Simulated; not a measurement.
# TlBi2 (P6/mmm): phonon-mediated transition temperature

What Tc do the phonons of TlBi2 (P6/mmm) give, and how does it depend on μ*? The cell shown first is a relaxed one, from steps not shown here.

Method: DFT PBEsol, scalar-relativistic, plane waves, PseudoDojo norm-conserving pseudopotentials, in the first sound run; inputs show where later runs differ.

**What experiment says.**

For TlBi2 (polycrystal annealed at 210 C and quenched), “Superconductivity in TlBi2 with a large Kadowaki-Woods ratio” (2022, arxiv:2204.04863) gives, by resistivity, magnetisation and specific heat: superconducting transition temperature (bulk superconducting transition) 6.2 K.

### Step 1. The cell after earlier relaxation steps

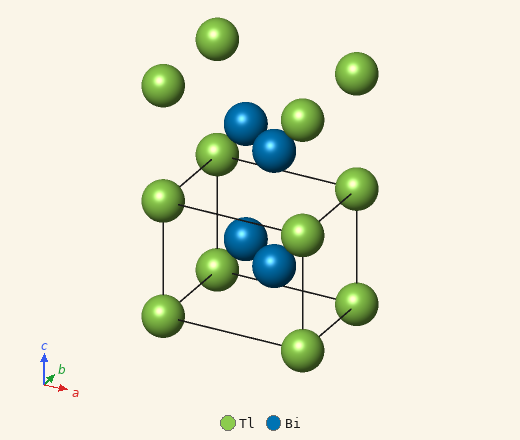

The cell as given, slightly off an axis (thallium green, bismuth blue). 1×1×2 cells are drawn. Some periodic images of atoms are drawn too.

### Step 2. Coupling and resistivity: PseudoDojo files

The run that gives the couplings also evaluates McMillan's and Allen and Dynes's formulas and, where asked, the Eliashberg equations, over a range of μ*.

input.yaml

```yaml
crystal:
  lattice:
    - [5.6233762769, 0.0, 0.0]
    - [-2.8116881384, 4.8699867108, 0.0]
    - [0.0, 0.0, 3.3430929812]
  atoms:
    - { symbol: Tl, position: [0.0, 0.0, 0.0] }
    - { symbol: Bi, position: [0.6666666667, 0.3333333333, 0.5] }
    - { symbol: Bi, position: [0.3333333333, 0.6666666667, 0.5] }
kpoints:
  mp_grid: { grid: [6, 6, 6] }
hamiltonian:
  xc: pbesol
  pseudopotentials: { kind: nc, accuracy: standard }
scf:
  occupations: { method: methfessel_paxton, width: 0.2 }
output:
  eigenvalues: true
phonons:
  method: dfpt
  qmesh: [3, 3, 2]
  temperatures: { t_max: 1000, t_step: 50 }
  qpath:
    path:
      - [[0.0, 0.0, 0.0], [0.5, 0.0, 0.0], [0.33333333, 0.33333333, 0.0], [0.0, 0.0, 0.0], [0.0, 0.0, 0.5], [0.5, 0.0, 0.5], [0.33333333, 0.33333333, 0.5], [0.0, 0.0, 0.5]]
      - [[0.5, 0.0, 0.5], [0.5, 0.0, 0.0]]
      - [[0.33333333, 0.33333333, 0.5], [0.33333333, 0.33333333, 0.0]]
    npoints: 10
  electrical_resistivity:
    mesh: [8, 8, 12]
    temperatures: [20.0, 50.0, 80.0, 100.0, 150.0, 200.0, 273.0, 300.0, 400.0, 500.0, 600.0, 800.0]
  superconductivity: { mesh: [8, 8, 12], eliashberg_equations: false }
```

Command:

```
$ dft run input.yaml --threads 8 --pin off --max-ram 16384MiB --backend cpu --events-out ev --progress --plain --runs-dir out
```

Numbers of over 12 decimals in the logs are rounded to 6 here.

The program printed:

```text
Engine: dft, aarch64-unknown-linux-gnu
Pseudopotentials: kind: nc
Pseudopotential: Tl, nc, valence charge 13, recommended cutoff 843.552974 eV (normal), Tl.nc.paw (PseudoDojo's, or run here from an input of PseudoDojo's; its table is named by hamiltonian.pseudopotentials.accuracy)
Pseudopotential: Bi, nc, valence charge 15, recommended cutoff 897.975746 eV (normal), Bi.nc.paw (PseudoDojo's, or run here from an input of PseudoDojo's; its table is named by hamiltonian.pseudopotentials.accuracy)
Functional definition: PBEsol
  exchange = pbesol_x
  correlation = pbesol_c
Crystal: 3 atoms, lattice volume = 91.553 Å³
Basis set: ecut = 897.975746 eV, 5591 PW (Γ), exchange–correlation on 120×120×72 points (8 copies of the dense FFT grid, shifted against one another)
Bands: 26, of which v1, the nominal top of the filled ones, is band 22 counted from 1 (21 counted from 0)
Symmetry: 24 space group operations
k-points: 28 of 216
Non-local potential: Tl, projectors of the file, l = 0: 2, l = 1: 2, l = 2: 2
Non-local potential: Bi, projectors of the file, l = 0: 2, l = 1: 2, l = 2: 2, l = 3: 2
Initial density: superposition of atomic densities (chi_scale 0.1, normalization cell, long waves kept (reshape's long-wave potential 0.00 eV rms))
Initial wavefunctions: pseudopotential atomic-orbital guess
Functional: x = pbesol(κ = 0.804, μ = 0.123457), c = pbesol(β = 0.046)
SCF iter   1: F=—  HF=-6097.122196 eV  |F-HF|=—  |Δ(HF+E_count)|=         —  Δρ=1.82e-2  dr2=9.48e-1  ethr=3.10e-3  ⟨swp⟩=5.2  Hψ=2751  notcnv=0
preconditioner: auto → Resta (q_TF=auto, 2.405 Å⁻¹)  ε∞=3.2  [insulator: Δε(μ)=0.248 eV  Ē_g=17.300 eV  σ=0.200 eV  W_gap=0.69  n_scr=26 (ndim 8)  ℏωp=25.4 eV  f_vac=0.000  D(μ)=2.56/eV (n_scr^D=14)  ε∞_Penn≈3.2]
SCF iter   2: F=—  HF=-6096.835198 eV  |F-HF|=—  |Δ(HF+E_count)|=   2.87e-1  S|Δr|=    0.00e0  Δρ=6.99e-3  dr2=1.16e-1  ethr=2.20e-3  ⟨swp⟩=2.0  Hψ=1035  notcnv=0  defer=1
SCF iter   3: F=—  HF=-6096.798996 eV  |F-HF|=—  |Δ(HF+E_count)|=   3.62e-2  S|Δr|=    0.00e0  Δρ=2.33e-3  dr2=2.86e-3  ethr=2.70e-4  ⟨swp⟩=2.6  Hψ=1352  notcnv=0  defer=1
SCF iter   4: F=—  HF=-6096.798559 eV  |F-HF|=—  |Δ(HF+E_count)|=   4.36e-4  S|Δr|=    0.00e0  Δρ=7.89e-4  dr2=3.04e-4  ethr=6.65e-6  ⟨swp⟩=3.0  Hψ=1663  notcnv=0  defer=3
SCF iter   5: F=—  HF=-6096.798444 eV  |F-HF|=—  |Δ(HF+E_count)|=   1.15e-4  S|Δr|=    0.00e0  Δρ=2.33e-4  dr2=3.07e-5  ethr=7.06e-7  ⟨swp⟩=2.8  Hψ=1338  notcnv=0  defer=3
SCF iter   6: F=—  HF=-6096.798424 eV  |F-HF|=—  |Δ(HF+E_count)|=   2.00e-5  S|Δr|=    0.00e0  Δρ=8.68e-6  dr2=4.45e-8  ethr=7.13e-8  ⟨swp⟩=2.6  Hψ=1333  notcnv=0  defer=3
SCF iter   7: F=—  HF=-6096.798601 eV  |F-HF|=—  |Δ(HF+E_count)|=   1.77e-4  S|Δr|=    0.00e0  Δρ=2.71e-6  dr2=3.55e-9  ethr=1.03e-10  ⟨swp⟩=3.2  Hψ=1350  notcnv=0  defer=4
SCF iter   8: F=—  HF=-6096.798601 eV  |F-HF|=—  |Δ(HF+E_count)|=  3.50e-10  S|Δr|=    0.00e0  Δρ=4.69e-7  dr2=1.00e-10  ethr=8.27e-12  ⟨swp⟩=2.1  Hψ=1318  notcnv=0  defer=4
SCF iter   9: F=-6096.798601 eV  HF=-6096.798601 eV  |F-HF|=0.00e0  |Δ(HF+E_count)|=  2.73e-11  S|Δr|=    0.00e0  Δρ=4.18e-8  dr2=8.20e-13  ethr=1.00e-12  ⟨swp⟩=9.2  Hψ=4584  notcnv=0
SCF 1 converged in 9 iterations: F = -6096.798601 eV  dr2 = 8.20e-13
phonons: the bands overlap, so this run is a metal and interpolates without the dipole-dipole term. If the crystal is really an insulator or semiconductor, its LO-TO splitting is missing
NSCF: frozen V_eff on 28 k-points
NSCF: frozen V_eff on 52 k-points
DFPT response loops at q = (0, 0, 0) (fractional): preconditioner auto → Kerker (q_TF=auto, 2.405 Å⁻¹) (partly filled bands, converged f_vac=0.000); β = 1.00, the filter's whole step (`scf.mixing.beta` (0.50) is not read by the response loops under this deck's `scf.mixing.preconditioner`; to damp them name `kerker` or `kerker_dos`, under which they read `scf.mixing.beta`, and type it under 1.00, their step now; both keys bind the ground state too); Broyden in place of MSR1
NSCF: frozen V_eff on 104 k-points
DFPT response loops at q = (0, 0, -0.5) (fractional): mixed as the last ones told, above
NSCF: frozen V_eff on 168 k-points
DFPT response loops at q = (0, 0.333333, 0) (fractional): mixed as the last ones told, above
NSCF: frozen V_eff on 168 k-points
DFPT response loops at q = (0, 0.333333, -0.5) (fractional): mixed as the last ones told, above
NSCF: frozen V_eff on 168 k-points
DFPT response loops at q = (0.333333, 0.333333, 0) (fractional): mixed as the last ones told, above
NSCF: frozen V_eff on 168 k-points
DFPT response loops at q = (0.333333, 0.333333, -0.5) (fractional): mixed as the last ones told, above
SCF iter   1: F=—  HF=-6097.122196 eV  |F-HF|=—  |Δ(HF+E_count)|=         —  Δρ=1.82e-2  dr2=9.48e-1  ethr=3.10e-3  ⟨swp⟩=5.2  Hψ=2751  notcnv=0
SCF iter   2: F=—  HF=-6096.835198 eV  |F-HF|=—  |Δ(HF+E_count)|=   2.87e-1  S|Δr|=    0.00e0  Δρ=6.99e-3  dr2=1.16e-1  ethr=2.20e-3  ⟨swp⟩=2.0  Hψ=1035  notcnv=0  defer=1
SCF iter   3: F=—  HF=-6096.798996 eV  |F-HF|=—  |Δ(HF+E_count)|=   3.62e-2  S|Δr|=    0.00e0  Δρ=2.33e-3  dr2=2.86e-3  ethr=2.70e-4  ⟨swp⟩=2.6  Hψ=1352  notcnv=0  defer=1
SCF iter   4: F=—  HF=-6096.798559 eV  |F-HF|=—  |Δ(HF+E_count)|=   4.36e-4  S|Δr|=    0.00e0  Δρ=7.89e-4  dr2=3.04e-4  ethr=6.65e-6  ⟨swp⟩=3.0  Hψ=1663  notcnv=0  defer=3
SCF iter   5: F=—  HF=-6096.798444 eV  |F-HF|=—  |Δ(HF+E_count)|=   1.15e-4  S|Δr|=    0.00e0  Δρ=2.33e-4  dr2=3.07e-5  ethr=7.06e-7  ⟨swp⟩=2.8  Hψ=1338  notcnv=0  defer=3
SCF iter   6: F=—  HF=-6096.798424 eV  |F-HF|=—  |Δ(HF+E_count)|=   2.00e-5  S|Δr|=    0.00e0  Δρ=8.68e-6  dr2=4.45e-8  ethr=7.13e-8  ⟨swp⟩=2.6  Hψ=1333  notcnv=0  defer=3
SCF iter   7: F=—  HF=-6096.798601 eV  |F-HF|=—  |Δ(HF+E_count)|=   1.77e-4  S|Δr|=    0.00e0  Δρ=2.71e-6  dr2=3.55e-9  ethr=1.03e-10  ⟨swp⟩=3.2  Hψ=1350  notcnv=0  defer=4
SCF iter   8: F=—  HF=-6096.798601 eV  |F-HF|=—  |Δ(HF+E_count)|=  3.50e-10  S|Δr|=    0.00e0  Δρ=4.69e-7  dr2=1.00e-10  ethr=8.27e-12  ⟨swp⟩=2.1  Hψ=1318  notcnv=0  defer=4
SCF iter   9: F=-6096.798601 eV  HF=-6096.798601 eV  |F-HF|=1.82e-12  |Δ(HF+E_count)|=  2.73e-11  S|Δr|=    0.00e0  Δρ=4.20e-8  dr2=8.31e-13  ethr=1.00e-12  ⟨swp⟩=3.7  Hψ=2197  notcnv=0
SCF 2 converged in 9 iterations: F = -6096.798601 eV  dr2 = 8.31e-13
NSCF: frozen V_eff on 70 k-points
SCF converged after 9 iterations
Stability not checked: this state was not tested for a lower state beside it, because cold or Methfessel-Paxton smearing, or corrected tetrahedra, fill the levels in a way that the test cannot read (fill_not_monotonic; see scf.lower_state_search)
Free energy (F): -6096.798601 eV
Harris-Foulkes:  -6096.798601 eV  (|F-HF|=0.00e0)
[...]
400.00      2.9790e1              no      3.2420e1      3.2420e1      2.4529e1        3.1231e1          3.0338e1
    500.00      3.6989e1              no      4.0208e1      4.0208e1      3.0550e1        3.8813e1          3.7672e1
    600.00      4.4122e1              no      4.7898e1      4.7898e1      3.6570e1        4.6335e1          4.4941e1
    800.00      5.8283e1              no      6.3097e1      6.3097e1      4.8654e1        6.1311e1          5.9363e1
  mean free path at 20 K (of a tensor a third of its trace): 201 nm by what each carries, 169 by the Fermi surface alone
  Hall coefficient in a weak field at 20 K (a third of the trace): 2.182e-11 m³/C (how far it moves between the two finest meshes is not known); by each state's relaxation time: 5.981e-12 m³/C; by a constant relaxation time: -4.596e-11 m³/C
  mean free path at 50 K (of a tensor a third of its trace): 35.1 nm by what each carries, 31.4 by the Fermi surface alone
  Hall coefficient in a weak field at 50 K (a third of the trace): 3.447e-11 m³/C (how far it moves between the two finest meshes is not known); by each state's relaxation time: 2.508e-11 m³/C; by a constant relaxation time: -4.700e-11 m³/C
  mean free path at 80 K (of a tensor a third of its trace): 19.4 nm by what each carries, 17.5 by the Fermi surface alone
  Hall coefficient in a weak field at 80 K (a third of the trace): 3.653e-11 m³/C (as a tensor it moves by 26.6 % between the two finest meshes); by each state's relaxation time: 2.851e-11 m³/C; by a constant relaxation time: -4.779e-11 m³/C
  mean free path at 100 K (of a tensor a third of its trace): 15.1 nm by what each carries, 13.6 by the Fermi surface alone
  Hall coefficient in a weak field at 100 K (a third of the trace): 3.717e-11 m³/C (as a tensor it moves by 29.1 % between the two finest meshes); by each state's relaxation time: 2.937e-11 m³/C; by a constant relaxation time: -4.811e-11 m³/C
  mean free path at 150 K (of a tensor a third of its trace): 9.78 nm by what each carries, 8.82 by the Fermi surface alone
  Hall coefficient in a weak field at 150 K (a third of the trace): 3.781e-11 m³/C (as a tensor it moves by 27.4 % between the two finest meshes); by each state's relaxation time: 3.010e-11 m³/C; by a constant relaxation time: -4.835e-11 m³/C
  mean free path at 200 K (of a tensor a third of its trace): 7.31 nm by what each carries, 6.58 by the Fermi surface alone
  Hall coefficient in a weak field at 200 K (a third of the trace): 3.767e-11 m³/C (as a tensor it moves by 35.3 % between the two finest meshes); by each state's relaxation time: 2.986e-11 m³/C; by a constant relaxation time: -4.815e-11 m³/C
  mean free path at 273 K (of a tensor a third of its trace): 5.37 nm by what each carries, 4.82 by the Fermi surface alone
  Hall coefficient in a weak field at 273 K (a third of the trace): 3.696e-11 m³/C (as a tensor it moves by 35.2 % between the two finest meshes); by each state's relaxation time: 2.905e-11 m³/C; by a constant relaxation time: -4.773e-11 m³/C
  mean free path at 300 K (of a tensor a third of its trace): 4.90 nm by what each carries, 4.39 by the Fermi surface alone
  Hall coefficient in a weak field at 300 K (a third of the trace): 3.673e-11 m³/C (as a tensor it moves by 34.2 % between the two finest meshes); by each state's relaxation time: 2.878e-11 m³/C; by a constant relaxation time: -4.760e-11 m³/C
  mean free path at 400 K (of a tensor a third of its trace): 3.71 nm by what each carries, 3.31 by the Fermi surface alone
  Hall coefficient in a weak field at 400 K (a third of the trace): 3.522e-11 m³/C (as a tensor it moves by 34.4 % between the two finest meshes); by each state's relaxation time: 2.726e-11 m³/C; by a constant relaxation time: -4.731e-11 m³/C
  mean free path at 500 K (of a tensor a third of its trace): 3.00 nm by what each carries, 2.67 by the Fermi surface alone
  Hall coefficient in a weak field at 500 K (a third of the trace): 3.352e-11 m³/C (as a tensor it moves by 34.3 % between the two finest meshes); by each state's relaxation time: 2.557e-11 m³/C; by a constant relaxation time: -4.723e-11 m³/C
  mean free path at 600 K (of a tensor a third of its trace): 2.52 nm by what each carries, 2.24 by the Fermi surface alone
  Hall coefficient in a weak field at 600 K (a third of the trace): 3.195e-11 m³/C (as a tensor it moves by 35.0 % between the two finest meshes); by each state's relaxation time: 2.400e-11 m³/C; by a constant relaxation time: -4.722e-11 m³/C
  mean free path at 800 K (of a tensor a third of its trace): 1.92 nm by what each carries, 1.69 by the Fermi surface alone
  Hall coefficient in a weak field at 800 K (a third of the trace): 2.920e-11 m³/C (as a tensor it moves by 34.1 % between the two finest meshes); by each state's relaxation time: 2.117e-11 m³/C; by a constant relaxation time: -4.720e-11 m³/C
  the resistivity times a path that all electrons share, by the Fermi surface of the deck's mesh alone (a third of the trace): 9.943e-16 Ω·m²
  not converged in the mesh (λ; λ_tr; the resistivity at 20 K by 68.03 %; the resistivity at 50 K by 77.38 %; the resistivity at 80 K by 64.75 %; the resistivity at 100 K by 56.85 %; the resistivity at 150 K by 49.54 %; the resistivity at 200 K by 45.32 %; the resistivity at 273 K by 41.42 %; the resistivity at 300 K by 40.94 %; the resistivity at 400 K by 39.01 %; the resistivity at 500 K by 38.57 %; the resistivity [...]
  vibrations of 18 cells: unjudged by the run; compare a larger repeat
  the changes of the potential over all sites missed a rigid shift's by 0.00 % (the site terms' by 0.00 %)
  between the force constants' wavevectors the phonons are obtained by Fourier interpolation alone: along a vector of fewer than three repeats the shortest translation of the supercell is 6.686 Å, and under 8.117 Å the phonon self-energy is left out by default: enlarge phonons.supercell (under dfpt, phonons.qmesh)
--- Superconductivity: potentials and phonons of a 3×3×2 supercell ---
  pairing by harmonic phonons, in the closed forms alone; spin fluctuations are left out, and so is spin–orbit coupling
           mesh         λ    ħω_log (meV)  μ* declared at (meV)
         8×8×12    1.1907           5.198                6.188
          4×4×6    3.6957           6.529                8.443
  λ by the species' shares of the modes' patterns: Tl 0.3331, Bi 0.8576
  transition temperature on the deck's mesh (K), isotropic and anisotropic, restricted to the Fermi surface (FSR) and over the full bandwidth (FBW), and the last with the density of states resolved in a narrower window:
        μ*   McMillan   Allen–Dynes      iso. FSR      iso. FBW    aniso. FSR    aniso. FBW  narrow window
      0.08      5.760         6.303             -             -             -             -              -
      0.10      5.349         5.807             -             -             -             -              -
      0.12      4.941         5.327             -             -             -             -              -
      0.13      4.738         5.093             -             -             -             -              -
      0.14      4.538         4.863             -             -             -             -              -
      0.16      4.140         4.415             -             -             -             -              -
      0.20      3.370         3.562             -             -             -             -              -
  not judged without the Eliashberg equations: between neighbouring meshes, the two finest first, λ moves by 210.38 %
  vibrations of 18 cells: unjudged by the run; compare a larger repeat
  the changes of the potential over all sites missed a rigid shift's by 0.00 % (the site terms' by 0.00 %)
  between the force constants' wavevectors the phonons are obtained by Fourier interpolation alone: along a vector of fewer than three repeats the shortest translation of the supercell is 6.686 Å, and under 8.117 Å the phonon self-energy is left out by default: enlarge phonons.supercell (under dfpt, phonons.qmesh)
[key lines of the parts left out:]
Fermi energy:    11.497787 eV
```

Elapsed: 7.8 min, on 8 threads of Arm Neoverse N1, shared host; peak memory 2.3 GiB; 60 min of CPU time.

This step gave:

| Property | Result |
| --- | --- |
| volume per atom | 30.52 Å³ |
| metallic on mesh | yes |
| gap on the k-mesh | 0 eV |
| zero point energy | 0.02814 eV/cell |
| share of imaginary modes in the plain interpolation between solved wavevectors | 0 |
| highest frequency, solved or plainly interpolated | 96.5 cm⁻¹ |
| Debye temperature (second moment) | 100 K |
| resistivity at 300 K | 22.48 μΩ cm, mean of the axes |
| coupling constant λ | 1.191 |
| density of states at the Fermi level | 0.8209 states/eV a spin and cell |
| log mean phonon energy ħω_log | 5.198 meV |
| transport coupling constant λ_tr | 1.148, 1.148, 1.37 (xx, yy, zz) |
| Drude plasma energy | 7.354, 7.354, 9.126 eV (xx, yy, zz) |
| resistivity times mean free path | 11.16, 11.16, 7.503 × 10⁻¹⁶ Ω m² (xx, yy, zz) |
| second-moment phonon energy ħω₂ | 6.188 meV |

Transition temperatures:

| μ* | McMillan Tc (K) | Allen–Dynes Tc (K) |
| --- | --- | --- |
| 0.08 | 5.76 | 6.3 |
| 0.1 | 5.35 | 5.81 |
| 0.12 | 4.94 | 5.33 |
| 0.13 | 4.74 | 5.09 |
| 0.14 | 4.54 | 4.86 |
| 0.16 | 4.14 | 4.41 |
| 0.2 | 3.37 | 3.56 |

[end of part 1 of 2]

[Logs are printed without paths, hosts, clocks, repeated set-up lines and the standing remarks that a program may print on its own settings, such as how far it seeks lower states.]

[Hosts, paths, dates, database ids (printed as entryN), source tags and the programs' standing remarks are cut or masked in the printed files.]
